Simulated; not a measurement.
## Mg (P6/mmm, 1 atom in the cell): a soft mode frozen in

Which phase does Mg (P6/mmm, 1 atom in the cell) fall into along its unstable mode, and how much energy does it gain?

Method: DFT PBEsol, scalar-relativistic, plane waves, PAW.

This is not the structure that Mg takes at ambient pressure and room temperature (hexagonal, No. 194); it is a model or a phase of other conditions.

## 1. The structure

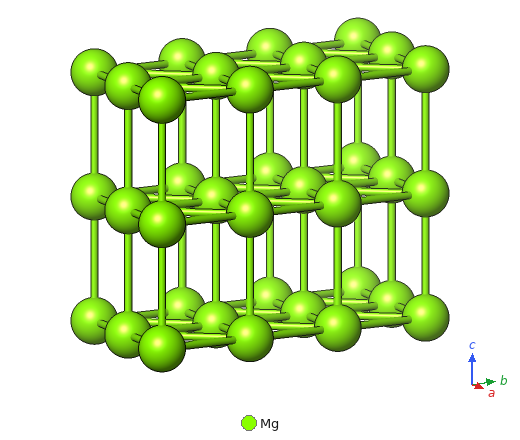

The cell as given, slightly off an axis (magnesium green). 2×3×2 cells are drawn. Some periodic images of atoms are drawn too.

## 2. The dispersion

The cell comes from relaxations at this level that are not shown. Stability and thermal properties need the whole zone. Linear response on a 3×3×4 q mesh gives force constants as far as a supercell of that size would.

input.yaml reads:

```yaml
crystal:
  lattice:
    - [3.0755538064, 0.0, 0.0]
    - [-1.5377769032, 2.6635077271, 0.0]
    - [0.0, 0.0, 3.0625243538]
  atoms:
    - { symbol: Mg, position: [0.0, 0.0, 0.0] }
kpoints:
  mp_grid: { grid: [15, 15, 12] }
hamiltonian:
  xc: pbesol
scf:
  occupations: { method: methfessel_paxton, width: 0.15 }
output:
  eigenvalues: true
phonons:
  method: dfpt
  qmesh: [3, 3, 4]
  temperatures: { t_max: 1000, t_step: 50 }
  qpath:
    path:
      - [[0.0, 0.0, 0.0], [0.5, 0.0, 0.0], [0.33333333, 0.33333333, 0.0], [0.0, 0.0, 0.0], [0.0, 0.0, 0.5], [0.5, 0.0, 0.5], [0.33333333, 0.33333333, 0.5], [0.0, 0.0, 0.5]]
      - [[0.5, 0.0, 0.5], [0.5, 0.0, 0.0]]
      - [[0.33333333, 0.33333333, 0.5], [0.33333333, 0.33333333, 0.0]]
    npoints: 10
```

Run with:

```console
> dft run input.yaml --threads 4 --pin off --max-ram 7168MiB --backend cpu --events-out ev --progress --plain --runs-dir out
```

Numbers of over 12 decimals in the logs are rounded to 6 here.

The program printed:

```text
Engine: dft, aarch64-unknown-linux-gnu
Pseudopotentials: kind: paw
Pseudopotential: Mg, paw, valence charge 10, recommended cutoff 420 eV (normal), Mg.paw
Functional definition: PBEsol
  exchange = pbesol_x
  correlation = pbesol_c
Crystal: 1 atoms, lattice volume = 25.087 Å³
Basis set: ecut = 420 eV, 515 PW (Γ), exchange–correlation on 48×48×48 points (8 copies of the dense FFT grid, shifted against one another)
Bands: 9, of which v1, the nominal top of the filled ones, is band 5 counted from 1 (4 counted from 0)
Symmetry: 24 space group operations
k-points: 189 of 2700
Non-local potential: Mg, projectors of the file, l = 0: 3, l = 1: 2, l = 2: 1
PAW form: soft (Blöchl's): semilocal exchange-correlation on the pseudo side does not see the compensation charge
PAW frozen core: Mg, regenerated for the run's functional, and the local potential with it (the file was generated under x = pbe(κ = 0.804, μ = 0.219515), c = pbe(β = 0.066725))
PAW one-centre angular grid: Mg, 110 points (default); XC on 64 Gauss nodes
Initial density: superposition of atomic densities (neutral atoms: chi_scale 0, normalization atom), corrected by the library's trained network
Initial wavefunctions: pseudopotential atomic-orbital guess
Functional: x = pbesol(κ = 0.804, μ = 0.123457), c = pbesol(β = 0.046)
SCF iter   1: F=—  HF=-1911.816863 eV  |F-HF|=—  |Δ(HF+E_count)|=         —  Δρ=2.03e-3  dr2=6.17e-4  ethr=1.77e-3  ⟨swp⟩=5.5  Hψ=11762  notcnv=0
preconditioner: auto → none  [metal: Δε(μ)=0.066 eV  Ē_g=9.438 eV  σ=0.150 eV  W_gap=0.35  n_scr=2 (ndim 8)  ℏωp=10.5 eV  f_vac=0.000  D(μ)=0.56/eV (n_scr^D=0)  sad-step TF]
SCF iter   2: F=—  HF=-1911.816505 eV  |F-HF|=—  |Δ(HF+E_count)|=   3.58e-4  S|Δr|=    0.00e0  Δρ=9.55e-4  dr2=1.90e-4  ethr=6.17e-6  ⟨swp⟩=2.5  Hψ=3810  notcnv=0
SCF iter   3: F=—  HF=-1911.816452 eV  |F-HF|=—  |Δ(HF+E_count)|=   5.32e-5  S|Δr|=    0.00e0  Δρ=1.65e-4  dr2=7.24e-6  ethr=1.90e-6  ⟨swp⟩=2.3  Hψ=2605  notcnv=0  defer=4
SCF iter   4: F=—  HF=-1911.816452 eV  |F-HF|=—  |Δ(HF+E_count)|=   3.07e-7  S|Δr|=    0.00e0  Δρ=6.51e-5  dr2=4.81e-7  ethr=7.24e-8  ⟨swp⟩=2.0  Hψ=2532  notcnv=0  defer=4
SCF iter   5: F=—  HF=-1911.816451 eV  |F-HF|=—  |Δ(HF+E_count)|=   1.01e-6  S|Δr|=    0.00e0  Δρ=5.37e-6  dr2=2.75e-9  ethr=4.81e-9  ⟨swp⟩=2.0  Hψ=2631  notcnv=0  defer=4
SCF iter   6: F=—  HF=-1911.816451 eV  |F-HF|=—  |Δ(HF+E_count)|=   3.35e-9  S|Δr|=    0.00e0  Δρ=5.90e-7  dr2=3.36e-11  ethr=2.75e-11  ⟨swp⟩=2.0  Hψ=2646  notcnv=0  defer=4
SCF iter   7: F=-1911.816451 eV  HF=-1911.816451 eV  |F-HF|=6.82e-13  |Δ(HF+E_count)|=  3.89e-11  S|Δr|=    0.00e0  Δρ=5.52e-8  dr2=3.24e-13  ethr=1.00e-12  ⟨swp⟩=5.1  Hψ=5746  notcnv=0
SCF 1 converged in 7 iterations: F = -1911.816451 eV  dr2 = 3.24e-13
  greatest PAW one-centre occupation: 1.000 electrons in one spin orbital (limit 2), on the Mg atom at site 0 (counted from 0), in its partial waves of l = 0
NSCF: frozen V_eff on 189 k-points
NSCF: frozen V_eff on 448 k-points
DFPT response loops at q = (0, 0, 0) (fractional): preconditioner auto → Kerker (q_TF=auto, 2.341 Å⁻¹) (partly filled bands, converged f_vac=0.000); β = 1.00, the filter's whole step (`scf.mixing.beta` (0.50) is not read by the response loops under this deck's `scf.mixing.preconditioner`; to damp them name `kerker` or `kerker_dos`, under which they read `scf.mixing.beta`, and type it under 1.00, their step now; both keys bind the ground state too); Broyden in place of MSR1
NSCF: frozen V_eff on 1536 k-points
DFPT response loops at q = (0, 0, 0.25) (fractional): mixed as the last ones told, above
NSCF: frozen V_eff on 896 k-points
DFPT response loops at q = (0, 0, -0.5) (fractional): mixed as the last ones told, above
NSCF: frozen V_eff on 1680 k-points
DFPT response loops at q = (0, 0.333333, 0) (fractional): mixed as the last ones told, above
NSCF: frozen V_eff on 2880 k-points
DFPT response loops at q = (0, 0.333333, 0.25) (fractional): mixed as the last ones told, above
NSCF: frozen V_eff on 1680 k-points
DFPT response loops at q = (0, 0.333333, -0.5) (fractional): mixed as the last ones told, above
NSCF: frozen V_eff on 1680 k-points
DFPT response loops at q = (0.333333, 0.333333, 0) (fractional): mixed as the last ones told, above
NSCF: frozen V_eff on 2880 k-points
DFPT response loops at q = (0.333333, 0.333333, 0.25) (fractional): mixed as the last ones told, above
NSCF: frozen V_eff on 1680 k-points
DFPT response loops at q = (0.333333, 0.333333, -0.5) (fractional): mixed as the last ones told, above
SCF converged after 7 iterations
Stability not checked: this state was not tested for a lower state beside it, because cold or Methfessel-Paxton smearing, or corrected tetrahedra, fill the levels in a way that the test cannot read (fill_not_monotonic; see scf.lower_state_search)
Free energy (F): -1911.816451 eV
Harris-Foulkes:  -1911.816451 eV  (|F-HF|=6.82e-13)
Internal energy: -1911.815713 eV  (E = F + TS)
E sigma→0 (E₀):  -1911.816266 eV
Entropy (-TS):   -0.000738 eV (-0.738 meV/atom)
Fermi energy:    4.845596 eV
--- Per-component energies (eV) ---
  E_band       = -364.226255
  E_kinetic    = 74.514910
  E_local      = -1670.597570  (includes V_loc(G=0)·N_el)
  E_nonlocal   = 96.642285
  E_hartree    = 599.268681
  E_xc         = -27.825493
  E_vxc        = -36.074054  (∫ρ·V_xc dr)
  E_paw        = -281.449135  (= ΣΔE_a)
  E_vpaw       = -27.249211  (= ΣTr[D̂ρ^β])
  E_aug_tail   = -0.000002  (compensation charges beyond the density's cutoff)
  E_ewald      = -702.428252
  E_core_change = 0.058862  (= ΣΔE_core)
  E_smearing   = -0.000738  (= −TS)
  E_closure    = 0.000000  (closes the sum)
  Σ components = -1911.816451   (vs F -1911.816451, Δ=0.00e0)
--- Band table (eV; the first three rows and the last of 189) ---
  k-point 0: bands = ["-70.8947", "-37.8397", "-37.8109", "-37.8109", "-1.6778", "12.8318", "13.5132", "17.2752", "17.2752"]
  k-point 1: bands = ["-70.8946", "-37.8415", "-37.8107", "-37.8107", "-1.5667", "10.9626", "15.4351", "17.3694", "17.3694"]
  k-point 2: bands = ["-70.8943", "-37.8464", "-37.8104", "-37.8104", "-1.2344", "8.9060", "17.5994", "17.6462", "17.6462"]
  k-point 188: bands = ["-70.8893", "-37.8608", "-37.8344", "-37.8344", "7.8954", "7.8954", "8.4910", "9.6413", "9.6413"]
--- Phonons (Γ-DFPT): 2 representative perturbations + reference (Σ response iterations 6) ---
  ASR residual: 6.573e-5 → 0.000e0 eV/Å²; symmetrization residual: 6.480e-12 eV/Å²
  ASR residual per site (eV/Å²): 6.57e-5
  Γ frequencies (cm⁻¹): 0.00 0.00 0.00
--- Phonons (arbitrary-q DFPT): 9 irreducible q on the 3×3×4 mesh ---
  q = [0.0000, 0.0000, 0.0000] (star 1, of the zone-centre solve; hermiticity 1.36e-9, symmetrization 9.86e-8): -0.00 -0.00 0.00
  q = [0.0000, 0.0000, 0.2500] (star 2, 2 solved perturbations in 1092 linear systems a pass and spin channel, the states on 768 of 2700 k-point pairs; hermiticity 4.87e-14, symmetrization 2.50e-12): -73.12 -73.12 153.02
  q = [0.0000, 0.0000, -0.5000] (star 1, 2 solved perturbations in 637 linear systems a pass and spin channel, the states on 448 of 2700 k-point pairs; hermiticity 1.90e-14, symmetrization 1.06e-12): -111.34 -111.34 206.64
  q = [0.0000, 0.3333, 0.0000] (star 6, 3 solved perturbations on 840 of 2700 k-point pairs; hermiticity 5.21e-14, symmetrization 1.15e-13): -104.02 133.61 220.74
  q = [0.0000, 0.3333, 0.2500] (star 12, 3 solved perturbations on 1440 of 2700 k-point pairs; hermiticity 1.75e-7, symmetrization 4.53e-14): 117.42 132.60 219.27
  q = [0.0000, 0.3333, -0.5000] (star 6, 3 solved perturbations on 840 of 2700 k-point pairs; hermiticity 1.40e-13, symmetrization 3.53e-14): 101.94 218.93 221.03
  q = [0.3333, 0.3333, 0.0000] (star 2, 2 solved perturbations in 1162 linear systems a pass and spin channel, the states on 840 of 2700 k-point pairs; hermiticity 9.53e-14, symmetrization 2.03e-12): -128.02 219.12 219.12
  q = [0.3333, 0.3333, 0.2500] (star 4, 2 solved perturbations in 1992 linear systems a pass and spin channel, the states on 1440 of 2700 k-point pairs; hermiticity 4.73e-8, symmetrization 4.14e-8): 127.79 218.29 218.29
  q = [0.3333, 0.3333, -0.5000] (star 2, 2 solved perturbations in 1162 linear systems a pass and spin channel, the states on 840 of 2700 k-point pairs; hermiticity 8.58e-14, symmetrization 6.90e-13): 211.42 211.42 216.90
  sum rule: each row above includes the acoustic sum rule's correction from the zone centre's row sums; it moved no ω² by more than (0.86 cm⁻¹)²
  mesh force constants: q→R imaginary residual 0.00e0; ASR residual 6.573e-5 → 0.000e0 eV/Å²; symmetrization residual 1.332e-15 eV/Å²
  interpolated dispersion: 93 rows × 3 modes
  density of states and harmonic sums: on the 24×24×20 q-mesh, interpolated from the force constants of a 3×3×4 supercell (no non-analytic term)
  largest difference from the sums on the solved wave vectors: F 2.77e-2 eV, S 3.41e-5 and C_V 9.95e-6 eV/K
  zero-point energy: 0.027099 eV/cell   skipped modes (ω ≤ 0): 312, of them read as no rigid motion or as one in doubt: 309 (3.970e-1 modes/cell left out, lowest -128.02 cm⁻¹)   left out of the sums: 1.32e-1 of the cell's modes: C_V's classical limit lies that fraction below 3 k_B per atom; for a crystal, a wire or a layer, F and S can be off by more, and a phonons.interpolated_qmesh denser along its periods is the remedy for the sampling
```

Elapsed: 47 s, on 4 threads of Arm Neoverse V2, shared host; peak memory 0.87 GiB.

Numbers from this step:

| Property | Result |
| --- | --- |
| volume per atom | 25.09 Å³ |
| gap on the k-mesh | 0 eV |
| sum-rule residual before enforcement | 6.57e-5 eV/Å² |
| lowest frequency on the path | -128.0 cm⁻¹ |
| highest frequency on the path or at a solved wavevector | 257.8 cm⁻¹ |
| lowest mode on the q mesh (acoustic modes at Γ apart) | -128.0 cm⁻¹ |

Frequencies (cm⁻¹) solved at each irreducible wavevector; negative means imaginary. Frequencies by wavevector, by row:

| q in reciprocal lattice units | star | mode 1 | mode 2 | mode 3 |
| --- | --- | --- | --- | --- |
| 0 0 0 | 1 | 0 | 0 | 0 |
| 0 0 0.25 | 2 | -73.1 | -73.1 | 153 |
| 0 0 -0.5 | 1 | -111.3 | -111.3 | 206.6 |
| 0 0.3333 0 | 6 | -104 | 133.6 | 220.7 |
| 0 0.3333 0.25 | 12 | 117.4 | 132.6 | 219.3 |
| 0 0.3333 -0.5 | 6 | 101.9 | 218.9 | 221 |
| 0.3333 0.3333 0 | 2 | -128 | 219.1 | 219.1 |
| 0.3333 0.3333 0.25 | 4 | 127.8 | 218.3 | 218.3 |
| 0.3333 0.3333 -0.5 | 2 | 211.4 | 211.4 | 216.9 |

Interpolated from a 3×3×4 q mesh. Phonon branches along the path, in cm⁻¹:

| point | branch 1 | branch 2 | branch 3 |
| --- | --- | --- | --- |
| Γ | 0 | 0 | 0 |
| M | -120 | 152 | 254 |
| K | -128 | 219 | 219 |
| Γ | 0 | 0 | 0 |
| A | -111 | -111 | 207 |
| L | 128 | 222 | 258 |
| H | 211 | 211 | 217 |
| A | -111 | -111 | 207 |
| jump to L | 128 | 222 | 258 |
| M | -120 | 152 | 254 |
| jump to H | 211 | 211 | 217 |
| K | -128 | 219 | 219 |

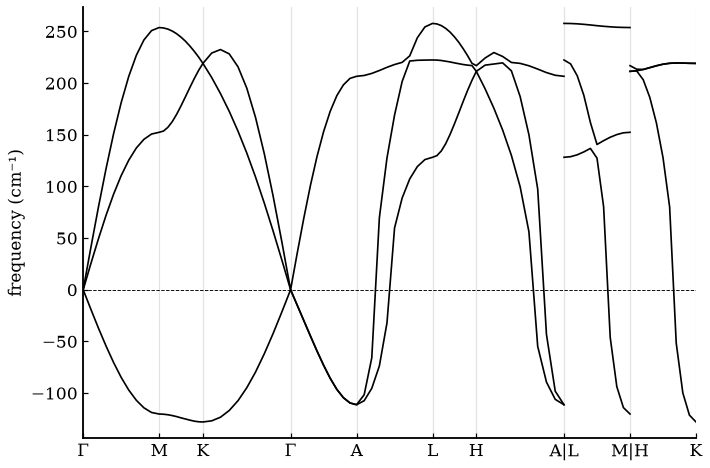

Phonon branches along the path.

Symmetry leaves 9 wavevectors to solve. The lowest mode among them, the acoustic zeros apart, lies at q = (0.333, 0.333, 0) and is imaginary, 128.0i cm⁻¹, so the energy falls along it.

## 3. The mode frozen in, largest atomic shift 0 Å

The mode followed lies at q = (0, 0, -0.5) with frequency 111.3i cm⁻¹ and is 2-fold degenerate, one of the unstable modes though not the softest. At small amplitude the distorted cell has space group no. 63 by a symmetry search on the positions. The undistorted cell that holds it gives the zero of energy on the same k mesh.

System of this step: Mg. It takes space group P6/mmm (No. 191, hexagonal). The conventional cell has a = 3.076 Å, b = 3.076 Å, c = 3.063 Å, α = 90.00°, β = 90.00°, γ = 120.00°. Nearest to Mg lie 8 Mg at 3.06 to 3.08 Å.

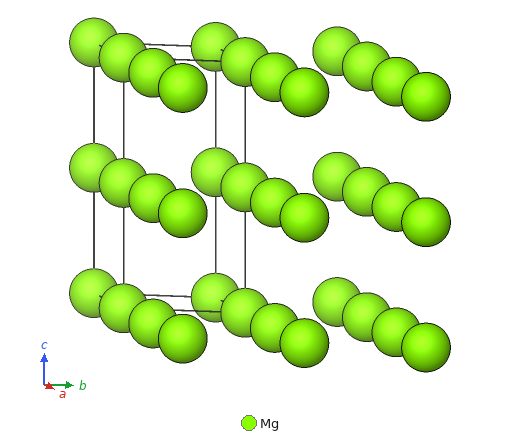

The cell of this step (magnesium green). 3×2×1 cells are drawn. Some periodic images of atoms are drawn too.

input.yaml, the sections that differ from step 2:

```yaml
crystal:
  lattice:
    - [3.0755538064, 0.0, 0.0]
    - [1.5377769032, 2.6635077271, 0.0]
    - [0.0, 0.0, 6.1250487076]
  atoms:
    - { symbol: Mg, position: [0.0, 0.0, 0.0] }
    - { symbol: Mg, position: [0.0, 0.0, 0.5] }
kpoints:
  mp_grid: { grid: [15, 15, 6] }
output:
  forces: true
  stress: true
  eigenvalues: true
# hamiltonian, scf: as in step 2
# phonons: removed
```

The program printed:

```text
[...]
Crystal: 2 atoms, lattice volume = 50.175 Å³
Basis set: ecut = 420 eV, 1005 PW (Γ), exchange–correlation on 48×48×90 points (8 copies of the dense FFT grid, shifted against one another)
Bands: 14, of which v1, the nominal top of the filled ones, is band 10 counted from 1 (9 counted from 0)
Symmetry: 48 space group operations
[...]
k-points: 108 of 1350
[...]
--- Band table (eV; the first three rows and the last of 108) ---
  k-point 0: bands = [... 6 lower, -37.8088, -37.8088, -1.6778, 1.9453, 2.5840, 12.8318, 13.5132, 17.2752]
  k-point 1: bands = [... 6 lower, -37.8090, -37.8090, -1.5667, 1.0402, 3.6874, 10.9626, 15.4351, 17.3694]
  k-point 2: bands = [... 6 lower, -37.8094, -37.8094, -1.2344, 0.0791, 5.2421, 8.9060, 17.5994, 17.6463]
  k-point 107: bands = [... 6 lower, -37.8356, -37.8356, 5.8515, 5.8515, 5.8515, 5.8515, 6.6571, 6.6571]
[key lines of the parts left out:]
SCF converged after 5 iterations
Free energy (F): -3823.632901 eV
Fermi energy:    4.845604 eV
P = ⅓ Tr σ = 0.0001 GPa (0.001 kbar)
```

It took 0.73 s on 4 threads; peak memory 0.34 GiB.

Numbers from this step:

* pressure: 6.18e-5 GPa
* energy from the undistorted cell: 0 meV/atom

The run ends at a pressure of 0.00 GPa.

## 4. The mode frozen in, largest atomic shift 0.6 Å

The atoms are moved along the unstable eigenvector, the largest shift by 0.6 Å, with the cell fixed.

input.yaml, the sections that differ from step 3:

```yaml
crystal:
  lattice:
    - [3.0755538064, 0.0, 0.0]
    - [1.5377769032, 2.6635077271, 0.0]
    - [0.0, 0.0, 6.1250487076]
  atoms:
    - { symbol: Mg, position: [0.2252668516, -0.1126334258, 0.0] }
    - { symbol: Mg, position: [-0.2252668516, 0.1126334258, 0.5] }
# kpoints, hamiltonian, scf, output: as in step 3
```

The program printed:

```text
[...]
Crystal: 2 atoms, lattice volume = 50.175 Å³
Basis set: ecut = 420 eV, 1005 PW (Γ), exchange–correlation on 48×48×90 points (8 copies of the dense FFT grid, shifted against one another)
Bands: 14, of which v1, the nominal top of the filled ones, is band 10 counted from 1 (9 counted from 0)
Symmetry: 8 space group operations
[...]
k-points: 256 of 1350
[...]
--- Band table (eV; the first three rows and the last of 256) ---
  k-point 0: bands = [... 6 lower, -37.7717, -37.7706, -1.6662, 1.9492, 2.6195, 13.2261, 13.5127, 17.4895]
  k-point 1: bands = [... 6 lower, -37.7716, -37.7706, -1.5551, 1.0525, 3.7174, 11.1111, 15.6935, 17.5658]
  k-point 2: bands = [... 6 lower, -37.7714, -37.7708, -1.2228, 0.0912, 5.2816, 8.9970, 17.7446, 17.7782]
  k-point 255: bands = [... 6 lower, -37.7874, -37.7874, 4.1593, 4.1593, 4.9604, 4.9604, 11.4654, 11.4654]
[key lines of the parts left out:]
SCF converged after 5 iterations
Free energy (F): -3823.864430 eV
Fermi energy:    4.829944 eV
P = ⅓ Tr σ = -1.3231 GPa (-13.231 kbar)
```

It took 1.5 s on 4 threads; peak memory 0.41 GiB; 5.6 s of CPU time.

This step gave:

* pressure: -1.323 GPa
* energy from the undistorted cell: -115.8 meV/atom

The energy, extrapolated to zero smearing, is -115.82 meV/atom against the undistorted cell.

The run ends at a pressure of -1.32 GPa, with forces up to 0.19 eV/Å.

## 5. Energy along the mode, all amplitudes (two of the runs are shown above)

An imaginary frequency means negative curvature, so the energy should fall and then rise again as anharmonic terms take over.

Numbers from this step:

```yaml
depth_at_the_lowest_point_sampled: 115.8 meV/atom
largest_atomic_shift_at_that_point: 0.6 Å
```

The energy from the parent by largest atomic shift:

| largest atomic shift (Å) | energy from the parent (meV/atom) |
| --- | --- |
| 0.000 | 0 |
| 0.040 | -0.889 |
| 0.080 | -3.52 |
| 0.140 | -10.5 |
| 0.220 | -24.7 |
| 0.320 | -48.0 |
| 0.450 | -81.8 |
| 0.600 | -116 |

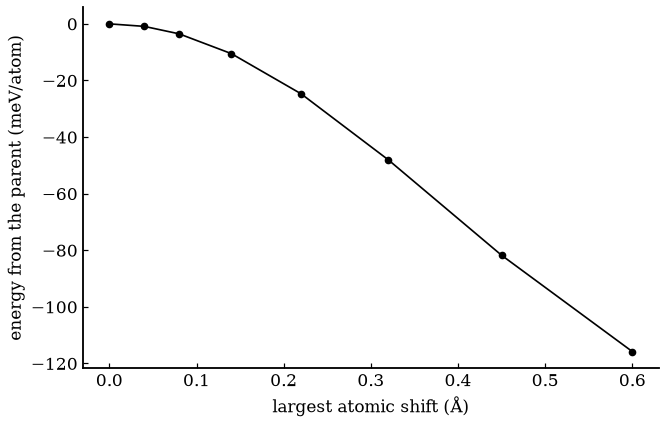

Energy from the parent, plotted against largest atomic shift.

Displacement at unit largest shift by atom:

| atom | x (Å) | y (Å) | z (Å) | size |
| --- | --- | --- | --- | --- |
| Mg1 | 0.866 | -0.500 | 0.000 | 1.000 |
| Mg2 | -0.866 | 0.500 | 0.000 | 1.000 |

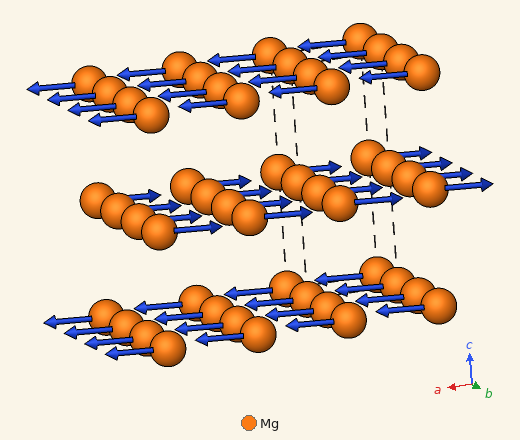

Displacement at unit largest shift as arrows, the longest 1.000 Å. 3×3×1 cells are drawn. Some periodic images of atoms are drawn too.

The lowest of the steps tried is the last one, at 0.6 Å, 116 meV/atom below the parent; the bottom of the well need not coincide with a step.

(Continued in part 2 of 2.)

[Logs are printed without paths, hosts, clocks, repeated set-up lines and the standing remarks that a program may print on its own settings, such as how far it seeks lower states.]

[Hosts, paths, dates, database ids (printed as entryN), source tags and the programs' standing remarks are cut or masked in the printed files.]
